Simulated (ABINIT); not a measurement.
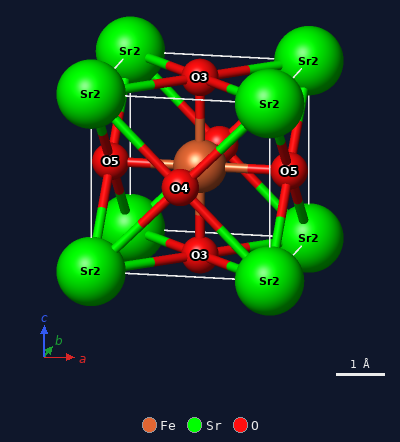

Figure 1. The structure as given in the input (ball-and-stick view of the cell of the calculation, seen slightly off an axis; atoms are numbered from 1 in the order of the input). An atom can appear more than once, as a periodic image.

# SrFeO₃: hubbard response calculation (part 1 of 4)

- system: SrFeO₃ (Pm-3m, 5 atoms in the cell)
- method: Kohn-Sham DFT of a periodic cell, PBEsol, DFT+U, JTH PAW PBE v2.0, spin-polarised (ABINIT 10.8.3)

The structure derives from a Materials Project entry.

Output:
```
.Version 10.8.3 of ABINIT
 DATASET    1 : space group P1 (#  1); Bravais aP (primitive triclinic)
================================================================================
 Values of the parameters that define the memory need for DATASET  1.
     intxc =       0    ionmov =       0      iscf =      17    lmnmax =      18
     lnmax =       6     mgfft =      32  mpssoang =       3    mqgrid =    3001
     natom =       5  nloc_mem =       2    nspden =       2   nspinor =       1
    nsppol =       2      nsym =       1    n1xccc =       1    ntypat =       3
    occopt =       3   xclevel =       2
       mpw =        1877          nfft =       32768          nkpt =          36
 PAW method is used; the additional fine FFT grid is defined by:
   mgfftf=        45    nfftf =     91125
================================================================================
================================================================================

 DATASET    2 : space group P1 (#  1); Bravais aP (primitive triclinic)
================================================================================
 Values of the parameters that define the memory need for DATASET  2.
     intxc =       0    ionmov =       0      iscf =      17    lmnmax =      18
     lnmax =       6     mgfft =      32  mpssoang =       3    mqgrid =    3001
     natom =       5  nloc_mem =       2    nspden =       2   nspinor =       1
    nsppol =       2      nsym =       1    n1xccc =       1    ntypat =       3
    occopt =       3   xclevel =       2
       mpw =        1877          nfft =       32768          nkpt =          36
 PAW method is used; the additional fine FFT grid is defined by:
   mgfftf=        45    nfftf =     91125
================================================================================
================================================================================

 DATASET    3 : space group P1 (#  1); Bravais aP (primitive triclinic)
================================================================================
 Values of the parameters that define the memory need for DATASET  3.
     intxc =       0    ionmov =       0      iscf =      17    lmnmax =      18
     lnmax =       6     mgfft =      32  mpssoang =       3    mqgrid =    3001
     natom =       5  nloc_mem =       2    nspden =       2   nspinor =       1
    nsppol =       2      nsym =       1    n1xccc =       1    ntypat =       3
    occopt =       3   xclevel =       2
       mpw =        1877          nfft =       32768          nkpt =          36
 PAW method is used; the additional fine FFT grid is defined by:
   mgfftf=        45    nfftf =     91125
================================================================================
================================================================================

--------------------------------------------------------------------------------
------------- Echo of variables that govern the present computation ------------
--------------------------------------------------------------------------------
 -outvars: echo values of preprocessed input variables --------
            acell      1.0000000000E+00  1.0000000000E+00  1.0000000000E+00 Bohr
              amu      5.58470000E+01  8.76200000E+01  1.59994000E+01
         atvshift1      -0.00367   -0.00367   -0.00367   -0.00367   -0.00367
                        -0.00367   -0.00367   -0.00367   -0.00367   -0.00367
                         0.00000    0.00000    0.00000    0.00000    0.00000
                         0.00000    0.00000    0.00000    0.00000    0.00000
                         0.00000    0.00000    0.00000    0.00000    0.00000
                         0.00000    0.00000    0.00000    0.00000    0.00000
                         0.00000    0.00000    0.00000    0.00000    0.00000
                         0.00000    0.00000    0.00000    0.00000    0.00000
                         0.00000    0.00000    0.00000    0.00000    0.00000
                         0.00000    0.00000    0.00000    0.00000    0.00000
         atvshift2       0.00184    0.00184    0.00184    0.00184    0.00184
                         0.00184    0.00184    0.00184    0.00184    0.00184
                         0.00000    0.00000    0.00000    0.00000    0.00000
                         0.00000    0.00000    0.00000    0.00000    0.00000
                         0.00000    0.00000    0.00000    0.00000    0.00000
                         0.00000    0.00000    0.00000    0.00000    0.00000
                         0.00000    0.00000    0.00000    0.00000    0.00000
                         0.00000    0.00000    0.00000    0.00000    0.00000
                         0.00000    0.00000    0.00000    0.00000    0.00000
                         0.00000    0.00000    0.00000    0.00000    0.00000
         atvshift3       0.00367    0.00367    0.00367    0.00367    0.00367
                         0.00367    0.00367    0.00367    0.00367    0.00367
                         0.00000    0.00000    0.00000    0.00000    0.00000
                         0.00000    0.00000    0.00000    0.00000    0.00000
                         0.00000    0.00000    0.00000    0.00000    0.00000
                         0.00000    0.00000    0.00000    0.00000    0.00000
                         0.00000    0.00000    0.00000    0.00000    0.00000
                         0.00000    0.00000    0.00000    0.00000    0.00000
                         0.00000    0.00000    0.00000    0.00000    0.00000
                         0.00000    0.00000    0.00000    0.00000    0.00000
           diemix      4.50000000E-01
        dmatpuopt           3
             ecut      2.20000000E+01 Hartree
           irdwfk           1
              ixc     -116133
           jdtset        1    2    3
           kptopt           2
         kptrlatt        4    0    0      0    4    0      0    0    4
          kptrlen      2.89416378E+01
            lpawu           2      -1      -1
         macro_uj        1
            natom           5
            nband          28
        natvshift        5
           ndtset           3
            ngfft          32      32      32
          ngfftdg          45      45      45
             nkpt          36
           nspden           2
           nsppol           2
            nstep         120
             nsym           1
           ntypat           3
           occopt           3
        pawecutdg      4.40000000E+01 Hartree
           pawujv1    -3.6749322176E-03 Hartree
           pawujv2     1.8374661088E-03 Hartree
           pawujv3     3.6749322176E-03 Hartree
         pawxcdev           0
           prtden           0
        prtebands           0
           prteig           0
            prtwf           0
            rprim      7.2354094515E+00  0.0000000000E+00  0.0000000000E+00
                       0.0000000000E+00  7.2354094515E+00  0.0000000000E+00
                       0.0000000000E+00  0.0000000000E+00  7.2354094515E+00
          spgroup           1
           spinat      0.0000000000E+00  0.0000000000E+00  3.0000000000E+00
                       0.0000000000E+00  0.0000000000E+00  0.0000000000E+00
                       0.0000000000E+00  0.0000000000E+00  0.0000000000E+00
                       0.0000000000E+00  0.0000000000E+00  0.0000000000E+00
                       0.0000000000E+00  0.0000000000E+00  0.0000000000E+00
           tolvrs      1.00000000E-09
           tsmear      1.83746611E-03 Hartree
            typat      1  2  3  3  3
          usepawu           1
           useylm           1
           xangst      1.9144068953E+00  1.9144068953E+00  1.9144068953E+00
                       0.0000000000E+00  0.0000000000E+00  0.0000000000E+00
                       1.9144068953E+00  1.9144068953E+00  0.0000000000E+00
                       1.9144068953E+00  0.0000000000E+00  1.9144068953E+00
                       0.0000000000E+00  1.9144068953E+00  1.9144068953E+00
            xcart      3.6177047257E+00  3.6177047257E+00  3.6177047257E+00
                       0.0000000000E+00  0.0000000000E+00  0.0000000000E+00
                       3.6177047257E+00  3.6177047257E+00  0.0000000000E+00
                       3.6177047257E+00  0.0000000000E+00  3.6177047257E+00
                       0.0000000000E+00  3.6177047257E+00  3.6177047257E+00
             xred      5.0000000000E-01  5.0000000000E-01  5.0000000000E-01
                       0.0000000000E+00  0.0000000000E+00  0.0000000000E+00
                       5.0000000000E-01  5.0000000000E-01  0.0000000000E+00
                       5.0000000000E-01  0.0000000000E+00  5.0000000000E-01
                       0.0000000000E+00  5.0000000000E-01  5.0000000000E-01
            znucl       26.00000   38.00000    8.00000

================================================================================

 chkinp: Checking input parameters for consistency, jdtset=   1.

 chkinp: Checking input parameters for consistency, jdtset=   2.

 chkinp: Checking input parameters for consistency, jdtset=   3.

================================================================================
== DATASET  1 ==================================================================

--- !DatasetInfo
iteration_state: {dtset: 1, }
dimensions: {natom: 5, nkpt: 36, mband: 28, nsppol: 2, nspinor: 1, nspden: 2, mpw: 1877, }
cutoff_energies: {ecut:  22.0, pawecutdg:  44.0, }
electrons: {nelect:   4.40000000E+01, charge:   0.00000000E+00, occopt:   3.00000000E+00, tsmear:   1.83746611E-03, }
meta: {optdriver: 0, ionmov: 0, optcell: 0, iscf: 17, paral_kgb: 0, }
...

 Real(R)+Recip(G) space primitive vectors, cartesian coordinates (Bohr,Bohr^-1):
 R(1)=  7.2354095  0.0000000  0.0000000  G(1)=  0.1382092  0.0000000  0.0000000
 R(2)=  0.0000000  7.2354095  0.0000000  G(2)=  0.0000000  0.1382092  0.0000000
 R(3)=  0.0000000  0.0000000  7.2354095  G(3)=  0.0000000  0.0000000  0.1382092
 Unit cell volume ucvol=  3.7878201E+02 bohr^3
 Angles (23,13,12)=  9.00000000E+01  9.00000000E+01  9.00000000E+01 degrees

 Coarse grid specifications (used for wave-functions):

 getcut: wavevector=  0.0000  0.0000  0.0000  ngfft=  32  32  32
         ecut(hartree)=     22.000   => boxcut(ratio)=   2.09464

 Fine grid specifications (used for densities):

 getcut: wavevector=  0.0000  0.0000  0.0000  ngfft=  45  45  45
         ecut(hartree)=     44.000   => boxcut(ratio)=   2.03656

--- Pseudopotential description ------------------------------------------------
- pspini: atom type   1  psp file is ./Fe.GGA_PBE-JTH.xml
 Pseudopotential format is: paw10
 basis_size (lnmax)=  6 (lmn_size= 18), orbitals=   0   0   1   1   2   2
 Spheres core radius: rc_sph= 2.11531574
 Shapefunction is SIN type: shapef(r)=[sin(pi*r/rshp)/(pi*r/rshp)]**2
 Radius for shape functions =  1.80687083
 Compensation charge density is not taken into account in XC energy/potential

- pspini: atom type   2  psp file is ./Sr.GGA_PBE-JTH.xml
 Pseudopotential format is: paw10
 basis_size (lnmax)=  6 (lmn_size= 18), orbitals=   0   0   1   1   2   2
 Spheres core radius: rc_sph= 2.20669967
 Shapefunction is SIN type: shapef(r)=[sin(pi*r/rshp)/(pi*r/rshp)]**2
 Radius for shape functions =  1.70850426
 Compensation charge density is not taken into account in XC energy/potential

- pspini: atom type   3  psp file is ./O.GGA_PBE-JTH.xml
 Pseudopotential format is: paw10
 basis_size (lnmax)=  4 (lmn_size=  8), orbitals=   0   0   1   1
 Spheres core radius: rc_sph= 1.41465230
 Shapefunction is SIN type: shapef(r)=[sin(pi*r/rshp)/(pi*r/rshp)]**2
 Radius for shape functions =  1.20231231
 Compensation charge density is not taken into account in XC energy/potential

   2.99970671E+03                                ecore*ucvol(ha*bohr**3)
--------------------------------------------------------------------------------

-inwffil : will read wavefunctions from disk file runi_DS1_WFK

 ******************************************
 DFT+U Method used: FLL
 ******************************************

================================================================================

--- !BeginCycle
iteration_state: {dtset: 1, }
solver: {iscf: 17, nstep: 120, nline: 4, wfoptalg: 10, }
tolerances: {tolvrs: 1.00E-09, }
...

     iter   Etot(hartree)      deltaE(h)  residm     nres2   difmagsph maxmagsph
 ETOT  1  -203.84462932321    -2.038E+02 5.027E-05 3.650E-02 2.791E+00 2.791E+00
 ETOT  2  -203.84473325305    -1.039E-04 4.168E-05 1.141E-01 3.301E-02 2.824E+00
 ETOT  3  -203.84456455439     1.687E-04 5.857E-05 1.529E-03 2.190E-02 2.802E+00
 ETOT  4  -203.84457377079    -9.216E-06 3.651E-05 2.074E-04 9.655E-04 2.803E+00
 ETOT  5  -203.84457342548     3.453E-07 4.066E-05 3.447E-04 4.288E-04 2.803E+00
 ETOT  6  -203.84457317540     2.501E-07 3.059E-05 1.457E-04 4.828E-04 2.803E+00
 ETOT  7  -203.84457314130     3.409E-08 3.485E-05 5.825E-05 1.239E-04 2.803E+00
 ETOT  8  -203.84457311378     2.752E-08 2.611E-05 2.862E-05 1.310E-04 2.803E+00
 ETOT  9  -203.84457310752     6.258E-09 2.956E-05 2.002E-05 1.123E-05 2.803E+00
 ETOT 10  -203.84457310302     4.506E-09 2.205E-05 1.381E-05 5.681E-05 2.804E+00
 ETOT 11  -203.84457309861     4.411E-09 2.495E-05 9.398E-06 2.717E-05 2.804E+00
 ETOT 12  -203.84457308781     1.080E-08 1.848E-05 9.233E-08 1.479E-04 2.804E+00
 ETOT 13  -203.84457308891    -1.105E-09 2.091E-05 1.684E-08 3.071E-05 2.804E+00
 ETOT 14  -203.84457308895    -4.357E-11 1.585E-05 2.698E-09 2.656E-06 2.804E+00
 ETOT 15  -203.84457308899    -3.067E-11 1.745E-05 6.558E-10 4.878E-06 2.804E+00

 At SCF step   15       nres2   =  6.56E-10 < tolvrs=  1.00E-09 =>converged.

 Cartesian components of stress tensor (hartree/bohr^3)
  sigma(1 1)=  2.13966428E-04  sigma(3 2)= -4.06239259E-11
  sigma(2 2)=  2.13966242E-04  sigma(3 1)=  4.25472721E-11
  sigma(3 3)=  2.13967022E-04  sigma(2 1)= -1.89732884E-11

--- !ResultsGS
iteration_state: {dtset: 1, }
comment   : Summary of ground state results
lattice_vectors:
- [  7.2354095,   0.0000000,   0.0000000, ]
- [  0.0000000,   7.2354095,   0.0000000, ]
- [  0.0000000,   0.0000000,   7.2354095, ]
lattice_lengths: [   7.23541,    7.23541,    7.23541, ]
lattice_angles: [ 90.000,  90.000,  90.000, ] # degrees, (23, 13, 12)
lattice_volume:   3.7878201E+02
convergence: {deltae: -3.067E-11, res2:  6.558E-10, residm:  1.745E-05, diffor: null, }
etotal    :  -2.03844573E+02
entropy   :   0.00000000E+00
fermie    :   2.43652278E-01
cartesian_stress_tensor: # hartree/bohr^3
- [  2.13966428E-04,  -1.89732884E-11,   4.25472721E-11, ]
- [ -1.89732884E-11,   2.13966242E-04,  -4.06239259E-11, ]
- [  4.25472721E-11,  -4.06239259E-11,   2.13967022E-04, ]
pressure_GPa:  -6.2951E+00
xred      :
- [  5.0000E-01,   5.0000E-01,   5.0000E-01, Fe]
- [  0.0000E+00,   0.0000E+00,   0.0000E+00, Sr]
- [  5.0000E-01,   5.0000E-01,   0.0000E+00,  O]
- [  5.0000E-01,   0.0000E+00,   5.0000E-01,  O]
- [  0.0000E+00,   5.0000E-01,   5.0000E-01,  O]
cartesian_forces: # hartree/bohr
- [  5.96844273E-08,   5.02941218E-09,   4.71159355E-09, ]
- [  4.26667678E-08,  -1.99003538E-08,  -2.33193234E-08, ]
- [ -8.21149115E-09,   7.11212981E-09,   9.02875465E-09, ]
- [ -8.59200258E-09,   8.43849549E-09,   2.02192712E-09, ]
- [ -8.55477014E-08,  -6.79683682E-10,   7.55704805E-09, ]
force_length_stats: {min:   1.22114251E-08, max:   8.58835267E-08, mean:   4.49679357E-08, }
...

 Integrated electronic and magnetization densities in atomic spheres:
 ------------------------------------------------------------------------------------------------------------
 Radius=ratsph(iatom), smearing ratsm=  0.0000. Diff(up-dn)=approximate z local magnetic moment.
    Atom    Radius    up_density   dn_density  Total(up+dn)  Diff(up-dn)
    1 Fe   2.11532     8.569837     5.766114     14.335951     2.803724
    2 Sr   2.20670     3.656084     3.646864      7.302949     0.009220
    3  O   1.41465     2.315715     2.185954      4.501668     0.129761
    4  O   1.41465     2.315714     2.185954      4.501668     0.129761
    5  O   1.41465     2.315715     2.185954      4.501668     0.129761
 ------------------------------------------------------------------------------------------------------------
  Sum:                19.173065    15.970839     35.143904     3.202226
 Total magnetization (from the atomic spheres):                3.202226
 Total magnetization (exact up - dn):                          3.375792

 ---------- DFT+U DATA ---------------------------------------------------

 ====== For Atom     1, occupations for correlated orbitals. lpawu =   2

 Atom   1. Occ. for lpawu and for spin  1 =   4.13517
 Atom   1. Occ. for lpawu and for spin  2 =   1.37052
 => On atom   1,  local Mag. for lpawu is       -2.764657

 == Occupation matrix for correlated orbitals:

 Occupation matrix for spin  1
     0.93228    0.00000    0.00000    0.00000    0.00000
     0.00000    0.93228    0.00000   -0.00000    0.00000
     0.00000    0.00000    0.66916    0.00000    0.00000
     0.00000   -0.00000    0.00000    0.93228   -0.00000
     0.00000    0.00000    0.00000   -0.00000    0.66916

 Occupation matrix for spin  2
     0.27483    0.00000    0.00000   -0.00000    0.00000
     0.00000    0.27483    0.00000   -0.00000    0.00000
     0.00000    0.00000    0.27302    0.00000    0.00000
    -0.00000   -0.00000    0.00000    0.27483   -0.00000
     0.00000    0.00000    0.00000   -0.00000    0.27302

 ---------- calculate U, (J) start ----------

 All pawujat  ok and equal to   1
 macro_uj=1 and nspden=2: standard determination of Hubbard U-parameter

*********************************************************************
************************  Linear Response U  ************************

 Info printed for perturbed atom:    1

  Perturbations           Occupations
 --------------- -----------------------------
    alpha [eV]     Unscreened      Screened
 --------------- -----------------------------
   0.0000000000   5.4948283759   5.4948283759
  -0.1000000000   5.5135833049   5.5056899740
```

Run time: the ABINIT run behind this (5 atoms in its input) took 12 min of wall time on one thread of Arm Neoverse V2. The host was shared with other jobs.
